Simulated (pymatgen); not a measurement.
# Li₆FeCl₈: X-ray and neutron lines compared

Li₆FeCl₈ (space group Fm3̄m, No. 225), with a = 10.322 Å (computed by DFT). Both patterns were computed from this one structure by kinematic theory, for X-rays of 0.8266 Å and neutrons of 1.494 Å (nuclear scattering alone). The axis Q = 4π sin θ/λ doesn’t depend on the wavelength, so lines of the same planes stand at the same place.

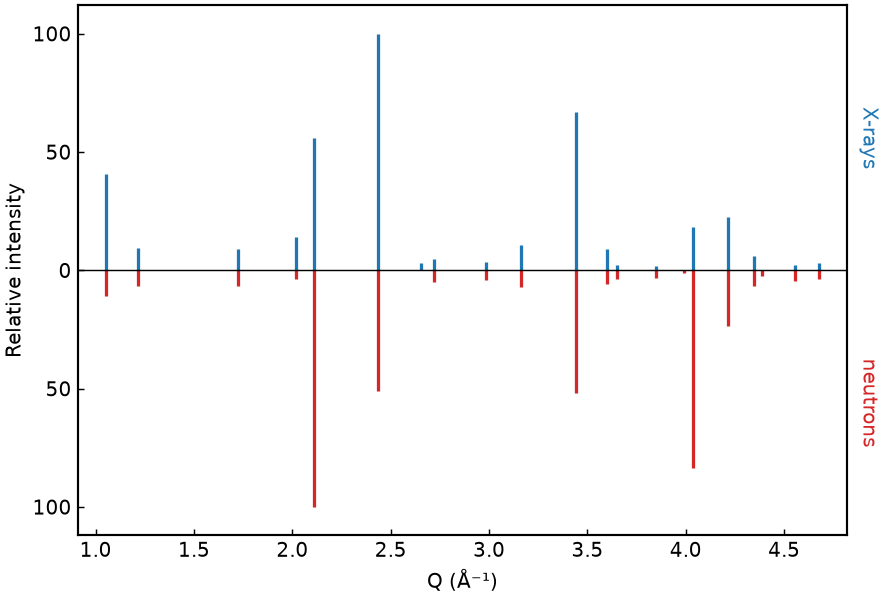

In the range that both cover, (400) (d = 2.580 Å) is the strongest line with X-rays and (222) (d = 2.980 Å) with neutrons. (622) goes from 18 % with X-rays to 83 % with neutrons. (400) goes from 100 % with X-rays to 51 % with neutrons. X-rays scatter from electrons, so Fe with 26 of them outweighs Li with 3, and the atoms' scattering falls off towards high Q. Neutrons scatter from nuclei, without such a fall-off, and with scattering lengths that have nothing to do with the number of electrons: 9.4 fm for Fe, 9.6 fm for Cl and −1.9 fm for Li. The negative sign of Li means a phase opposite to that of the other nuclei. The X-ray pattern was computed with the atoms at rest, the neutron pattern with B factors of 0.3 to 0.5 Å². Both patterns are scaled to their strongest line in the range shown; lines under about 2 % are missing. Whether Li₆FeCl₈ takes this structure at room conditions isn't tested here.

Measured cost of the runs behind these results (pymatgen, Li6FeCl8), all on 1 thread of Arm Neoverse V1, shared host:

| run | wall time |
| --- | --- |
| X-ray powder pattern | 1.9 s |
| neutron powder pattern | 1.9 s |
